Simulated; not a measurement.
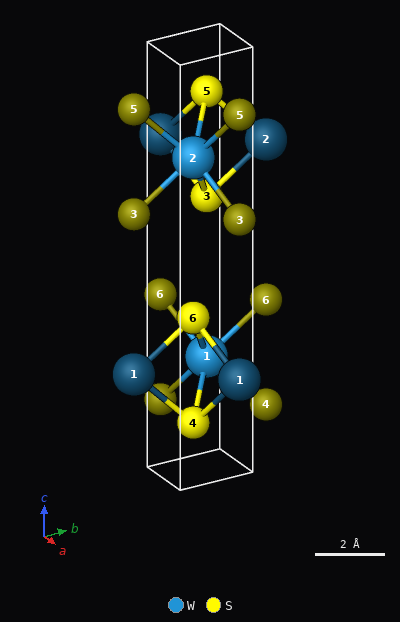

**Figure 1.** The input geometry (ball-and-stick view of the cell of the calculation, seen slightly off an axis; neighbours outside the cell are drawn fainter; atoms are numbered from 1 in the order of the input). Near neighbours in the crystal (not all of them lie inside the picture): W has 6 S at 2.40 Å; S has 3 W at 2.40 Å.

# Phonon calculation, with input and output: WS2

The run: phonon calculation of WS2 (6 atoms in the cell). Method and program: DFT PBEsol, scalar-relativistic, plane waves, PAW, no spin polarisation.

The structure derives from a Materials Project entry. It belongs to a series of runs on one base structure; here: dielectric tensors at the zone centre. Figures and captions count atoms from 1; the log counts them from 0 in places.

The input:
```yaml
crystal:
  lattice:
    - [3.1460837264, 2.9e-09, 0.0]
    - [-1.5730418657, 2.7245884281, 0.0]
    - [0.0, 0.0, 12.7046047228]
  atoms:
    - { symbol: W, position: [0.3333333333, 0.6666666667, 0.25] }
    - { symbol: W, position: [0.6666666667, 0.3333333333, 0.75] }
    - { symbol: S, position: [0.3333333333, 0.6666666667, 0.6266014913] }
    - { symbol: S, position: [0.6666666667, 0.3333333333, 0.1266014913] }
    - { symbol: S, position: [0.3333333333, 0.6666666667, 0.8733985087] }
    - { symbol: S, position: [0.6666666667, 0.3333333333, 0.3733985087] }
basis:
  ecutwfc: 420
kpoints:
  mp_grid: { grid: [12, 12, 2] }
hamiltonian:
  xc: pbesol
scf:
  occupations: { method: fixed }
output: {}
phonons:
  method: dfpt
  dielectric: true
  rigid_motions: translations
```

Run as:
```bash
dft run input.yaml --threads 4 --pin off --max-ram 8192MiB --backend cpu --events-out ev --progress --plain --runs-dir out
```

Log:
```
Engine: dft, aarch64-unknown-linux-gnu
Pseudopotentials: kind: paw
Pseudopotential: W, paw, valence charge 14, recommended cutoff 420 eV (normal), W.paw
Pseudopotential: S, paw, valence charge 6, recommended cutoff 420 eV (normal), S.paw
Functional definition: PBEsol
  exchange = pbesol_x
  correlation = pbesol_c
Crystal: 6 atoms, lattice volume = 108.901 Å³
Basis set: ecut = 420 eV, 2107 PW (Γ), exchange–correlation on 48×48×180 points (8 copies of the dense FFT grid, shifted against one another)
Bands: 32, of which v1, the nominal top of the filled ones, is band 26 counted from 1 (25 counted from 0)
Symmetry: 24 space group operations
k-points: 86 of 288 (irreducible under 2 space group operations, time reversal used)
Non-local potential: W, projectors of the file, l = 0: 3, l = 1: 2, l = 2: 2, l = 3: 1
Non-local potential: S, projectors of the file, l = 0: 2, l = 1: 2, l = 2: 2
PAW form: soft (Blöchl's): semilocal exchange-correlation on the pseudo side does not see the compensation charge
PAW frozen core: W, regenerated for the run's functional, and the local potential with it (the file was generated under x = pbe(κ = 0.804, μ = 0.2195149727645171), c = pbe(β = 0.06672455060314922))
PAW frozen core: S, regenerated for the run's functional, and the local potential with it (the file was generated under x = pbe(κ = 0.804, μ = 0.2195149727645171), c = pbe(β = 0.06672455060314922))
PAW one-centre angular grid: W, 590 points (default); XC on 64 Gauss nodes
PAW one-centre angular grid: S, 110 points (default); XC on 64 Gauss nodes
Initial density: superposition of atomic densities (neutral atoms: chi_scale 0, normalization atom), corrected by the library's trained network
Initial wavefunctions: pseudopotential atomic-orbital guess
Functional: x = pbesol(κ = 0.804, μ = 0.12345679012345678), c = pbesol(β = 0.046)
SCF iter   1: F=—  HF=-24058.176897 eV  |F-HF|=—  |Δ(HF+E_count)|=         —  Δρ=8.70e-3  dr2=1.53e-1  ethr=1.77e-3  ⟨swp⟩=5.0  Hψ=11045  notcnv=0  defer=262
preconditioner: auto → Resta (q_TF=auto, 2.412 Å⁻¹)  ε∞=7.4  [insulator: Δε(μ)=1.102 eV  Ē_g=8.413 eV  n_scr=26 (ndim 8)  ℏωp=21.3 eV  f_vac=0.027  ε∞_Penn≈7.4]
SCF iter   2: F=—  HF=-24058.157711 eV  |F-HF|=—  |Δ(HF+E_count)|=   1.92e-2  Δρ=3.19e-3  dr2=5.56e-3  ethr=2.93e-4  ⟨swp⟩=2.1  Hψ=3924  notcnv=0  defer=332
SCF iter   3: F=—  HF=-24058.159031 eV  |F-HF|=—  |Δ(HF+E_count)|=   1.32e-3  Δρ=1.79e-3  dr2=1.68e-3  ethr=1.07e-5  ⟨swp⟩=2.0  Hψ=3705  notcnv=0  defer=342
SCF iter   4: F=—  HF=-24058.159739 eV  |F-HF|=—  |Δ(HF+E_count)|=   7.07e-4  Δρ=6.15e-4  dr2=2.07e-4  ethr=3.24e-6  ⟨swp⟩=2.5  Hψ=4125  notcnv=0  defer=342
SCF iter   5: F=—  HF=-24058.159850 eV  |F-HF|=—  |Δ(HF+E_count)|=   1.12e-4  Δρ=1.11e-4  dr2=1.04e-5  ethr=3.99e-7  ⟨swp⟩=2.4  Hψ=4084  notcnv=0  defer=218
SCF iter   6: F=—  HF=-24058.159855 eV  |F-HF|=—  |Δ(HF+E_count)|=   5.10e-6  Δρ=1.32e-5  dr2=3.59e-7  ethr=2.00e-8  ⟨swp⟩=2.0  Hψ=4018  notcnv=0  defer=133
SCF iter   7: F=—  HF=-24058.159857 eV  |F-HF|=—  |Δ(HF+E_count)|=   1.41e-6  Δρ=2.38e-6  dr2=8.14e-9  ethr=6.91e-10  ⟨swp⟩=2.3  Hψ=4404  notcnv=0  defer=130
SCF iter   8: F=—  HF=-24058.159857 eV  |F-HF|=—  |Δ(HF+E_count)|=   6.68e-9  Δρ=4.01e-7  dr2=1.66e-10  ethr=1.56e-11  ⟨swp⟩=2.0  Hψ=4234  notcnv=0  defer=130
SCF iter   9: F=-24058.159857 eV  HF=-24058.159857 eV  |F-HF|=7.28e-12  |Δ(HF+E_count)|=  3.27e-10  Δρ=7.96e-8  dr2=7.96e-12  ethr=1.00e-12  ⟨swp⟩=13.3  Hψ=18200  notcnv=0
SCF 1 converged in 9 iterations: F = -24058.159857 eV  dr2 = 7.96e-12
  greatest PAW one-centre occupation: 1.000 electrons in one spin orbital (limit 2), on the W atom at site 1 (counted from 0), in its partial waves of l = 0
DFPT response loops at Γ: preconditioner auto → Resta (q_TF=auto, 2.412 Å⁻¹)  ε∞=7.4 (no band partly filled); β = 1.00, the filter's whole step (`scf.mixing.beta` (0.50) is not read by the response loops at its default; to damp them type it under 1.00, their step now; it binds the ground state too); Broyden in place of MSR1
── the response to a field inside a basis, on 12×12×2 k-points: an SCF that follows is theirs, and a resumed run solves both again ──
Bands: 27, of which v1, the nominal top of the filled ones, is band 26 counted from 1 (25 counted from 0)
k-points: 42 of 288 (irreducible under 8 space group operations)
Initial density: handed on by an earlier stage of this run
Initial wavefunctions: pseudopotential atomic-orbital guess (no wavefunctions were taken with the density)
Eigensolver: Dense (42 Hₖ)
SCF iter   1: F=—  HF=-24058.104239 eV  |F-HF|=—  |Δ(HF+E_count)|=         —  Δρ=2.70e-4  dr2=1.80e-5  ethr=1.00e-1
preconditioner: auto → Resta (q_TF=auto, 2.412 Å⁻¹)  ε∞=8.6  [insulator: Δε(μ)=1.366 eV  Ē_g=7.738 eV  n_scr=26 (ndim 8)  ℏωp=21.3 eV  f_vac=0.022  ε∞_Penn≈8.6]
SCF iter   2: F=—  HF=-24058.104248 eV  |F-HF|=—  |Δ(HF+E_count)|=   9.56e-6  Δρ=1.48e-4  dr2=5.85e-6  ethr=3.46e-8
SCF iter   3: F=—  HF=-24058.104252 eV  |F-HF|=—  |Δ(HF+E_count)|=   4.11e-6  Δρ=1.11e-5  dr2=2.73e-7  ethr=1.12e-8
SCF iter   4: F=-24058.104252 eV  HF=-24058.104252 eV  |F-HF|=8.90e-9  |Δ(HF+E_count)|=   2.38e-8  Δρ=5.35e-6  dr2=2.18e-8  ethr=5.25e-10
SCF 1 converged in 4 iterations: F = -24058.104252 eV  dr2 = 2.18e-8
DFPT response loops at Γ: preconditioner auto → Resta (q_TF=auto, 2.412 Å⁻¹)  ε∞=6.6 (no band partly filled); β = 1.00, the filter's whole step (`scf.mixing.beta` (0.50) is not read by the response loops at its default; to damp them type it under 1.00, their step now; it binds the ground state too); Broyden in place of MSR1
SCF converged after 9 iterations
Free energy (F): -24058.159857 eV
Harris-Foulkes:  -24058.159857 eV  (|F-HF|=7.28e-12)
Internal energy: -24058.159857 eV  (E = F + TS)
E sigma→0 (E₀):  -24058.159857 eV
Fermi energy:    11.112291 eV
--- Per-component energies (eV) ---
  E_band       = -397.965186
  E_kinetic    = 1333.938179
  E_local      = -3779.211321  (includes V_loc(G=0)·N_el)
  E_nonlocal   = 120.659222
  E_hartree    = 1515.830276
  E_xc         = -917.549319
  E_vxc        = -830.169041  (∫ρ·V_xc dr)
  E_paw        = -19209.059247  (= ΣΔE_a)
  E_vpaw       = -274.842591  (= ΣTr[D̂ρ^β])
  E_aug_tail   = -0.000133  (compensation charges beyond the density's cutoff)
  E_ewald      = -3123.458895
  E_core_change = 0.691382  (= ΣΔE_core)
  E_smearing   = -0.000000  (= −TS)
  E_closure    = -0.000000  (closes the sum)
  Σ components = -24058.159857   (vs F -24058.159857, Δ=0.00e0)
--- Band table (eV; the first three rows and the last of 86) ---
  k-point 0: bands = ["-63.2567", "-63.2567", "-27.5710", "-27.5709", "-27.3736", "-27.3736", "-27.3736", "-27.3736", "-4.3951", "-4.2394", "-2.7798", "-2.4730", "3.6570", "4.4715", "7.5014", "7.7283", "7.7283", "7.7366", "7.7366", "8.9997", "8.9997", "9.0322", "9.0322", "9.4687", "9.9867", "11.1123", "13.5643", "13.5643", "13.5710", "13.5710", "13.6786", "13.6786"]
  k-point 1: bands = ["-63.2567", "-63.2567", "-27.5709", "-27.5709", "-27.3736", "-27.3736", "-27.3736", "-27.3736", "-4.3231", "-4.3231", "-2.6227", "-2.6227", "4.0191", "4.0191", "7.7324", "7.7324", "7.7324", "7.7324", "8.3006", "8.3006", "9.0159", "9.0159", "9.0159", "9.0159", "10.7833", "10.7833", "13.5630", "13.5630", "13.5630", "13.5630", "13.7449", "13.7449"]
  k-point 2: bands = ["-63.2554", "-63.2554", "-27.5662", "-27.5662", "-27.3998", "-27.3998", "-27.3796", "-27.3796", "-4.2742", "-4.1184", "-2.7304", "-2.4330", "3.8006", "4.6147", "7.3107", "7.4168", "7.4314", "7.8456", "7.8578", "8.4623", "8.8085", "8.8444", "9.0444", "9.7367", "10.0003", "10.9257", "13.4147", "13.4466", "13.5001", "13.5595", "13.5649", "13.7005"]
  k-point 85: bands = ["-63.2366", "-63.2366", "-27.6837", "-27.6837", "-27.5357", "-27.5357", "-27.4995", "-27.4995", "-2.0923", "-2.0923", "-1.7917", "-1.7917", "4.7343", "4.7343", "5.1842", "5.1842", "6.3107", "6.3107", "6.9880", "6.9880", "7.2631", "7.2631", "8.6313", "8.6313", "9.9738", "9.9738", "13.0071", "13.0071", "13.8763", "13.8763", "14.2196", "14.2196"]
--- Phonons (Γ-DFPT): 4 representative perturbations + reference, on 86 of 288 k-points (Σ response iterations 12) ---
  k mesh reduced under 2 symmetry operations, with k and −k counted as one. Each operation leaves every solved perturbation unchanged. A smaller set is not considered because the run solves the response to a homogeneous field
  ASR residual: 4.297e-5 → 0.000e0 eV/Å²; symmetrization residual: 8.212e-6 eV/Å²
  ASR residual per site (eV/Å²): 4.30e-5 4.30e-5 9.90e-6 9.90e-6 9.90e-6 9.90e-6
  Γ frequencies (cm⁻¹): 0.00 0.00 0.00 19.42 19.42 26.04 294.25 294.25 295.41 295.41 354.10 354.10 354.23 354.23 414.77 415.81 434.93 436.33
  ε∞ (high-frequency dielectric tensor):
       13.426483    -0.000000     0.000000
       -0.000000    13.426483     0.000000
        0.000000     0.000000     5.540182
  ε⁰ (static dielectric tensor: ions relaxed, cell fixed):
       13.491016    -0.000000     0.000000
       -0.000000    13.491016    -0.000000
        0.000000    -0.000000     5.559189
  ε⁰ − ε∞ (ionic part):
        0.064533     0.000000     0.000000
        0.000000     0.064533    -0.000000
        0.000000    -0.000000     0.019007
  softest optical mode at Γ: 19.42 cm⁻¹; the repairs (sum rule, projections) moved no ω² at Γ by more than (1.16 cm⁻¹)²
  Born effective charges Z* (e; rows j = field, columns β = displacement):
    site 0:
        -0.65243   -0.00000   -0.00000
        -0.00000   -0.65243    0.00000
        -0.00000    0.00000   -0.43490
    site 1:
        -0.65243   -0.00000   -0.00000
        -0.00000   -0.65243    0.00000
        -0.00000    0.00000   -0.43490
    site 2:
         0.32622    0.00000   -0.00000
         0.00000    0.32622   -0.00000
        -0.00000   -0.00000    0.21745
    site 3:
         0.32622    0.00000    0.00000
         0.00000    0.32622    0.00000
         0.00000    0.00000    0.21745
    site 4:
         0.32622    0.00000    0.00000
         0.00000    0.32622    0.00000
         0.00000    0.00000    0.21745
    site 5:
         0.32622    0.00000   -0.00000
         0.00000    0.32622   -0.00000
        -0.00000   -0.00000    0.21745
  Z* charge neutrality: 1.090e-2 e pre-enforcement
  solved inside a basis spanned on kpoints, on 12×12×2 k-points, its susceptibility summed on 16×16×4: ε∞ is read to err by 5.6e-2, Z* by 1.8e-2 e (field_mesh: kpoints solves on kpoints); Z* is corrected for what the basis lacks
  optical modes at Γ without the LO–TO term, one row a degenerate level:
      ω (cm⁻¹)  modes    IR ((D/Å)²/amu)
         19.42      2             0.0000
         26.04      1             0.0000
        294.25      2             0.0000
        295.41      2             0.0000
        354.10      2             0.8263
        354.23      2             0.0000
        414.77      1             0.0000
        415.81      1             0.0000
        434.93      1             0.1836
        436.33      1             0.0000
  optical modes at Γ + LO–TO along q̂ = [1.0000, 0.0000, 0.0000]:
      ω (cm⁻¹)  modes    IR ((D/Å)²/amu)
         19.42      2             0.0000
         26.04      1             0.0000
        294.25      2             0.0000
        295.41      2             0.0000
        354.10      1             0.4132
        354.23      2             0.0000
        354.95      1             0.4132
        414.77      1             0.0000
        415.81      1             0.0000
        434.93      1             0.1836
        436.33      1             0.0000
  optical modes at Γ + LO–TO along q̂ = [0.0000, 1.0000, 0.0000]:
      ω (cm⁻¹)  modes    IR ((D/Å)²/amu)
         19.42      2             0.0000
         26.04      1             0.0000
        294.25      2             0.0000
        295.41      2             0.0000
        354.10      1             0.4132
        354.23      2             0.0000
        354.95      1             0.4132
        414.77      1             0.0000
        415.81      1             0.0000
        434.93      1             0.1836
        436.33      1             0.0000
  optical modes at Γ + LO–TO along q̂ = [0.0000, 0.0000, 1.0000]:
      ω (cm⁻¹)  modes    IR ((D/Å)²/amu)
         19.42      2             0.0000
         26.04      1             0.0000
        294.25      2             0.0000
        295.41      2             0.0000
        354.10      2             0.8263
        354.23      2             0.0000
        414.77      1             0.0000
        415.81      1             0.0000
        435.67      1             0.1836
        436.33      1             0.0000
```

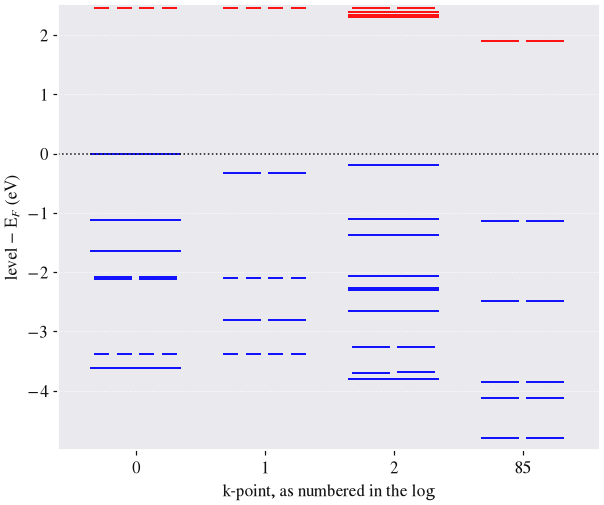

**Figure 2.** Kohn–Sham levels near the Fermi level (dotted) at the few k-points that the log prints; levels within 0.02 eV of each other stand side by side. Among these points the highest filled and lowest empty levels are 1.89 eV apart; the gap on the full mesh, 1.10 eV, has an edge at a point that isn't printed.

Results in brief:

- outcome: converged
- space group (tolerance 0.01 Å): P6₃/mmc (194)
- electrons treated: 52
- free energy: −24058.1599 eV
- Fermi energy: 11.112 eV
- gap on the k-point mesh: 1.10 eV
- ε∞ (xx, yy, zz): 13.43, 13.43, 5.54
- hardware: 4 threads of Arm Neoverse V1, 24 GiB of memory available, shared host
- wall time: 2.1 min (CPU time 8.1 min)
- peak memory: 1.5 GiB

Spin–orbit coupling is left out, which matters for W.
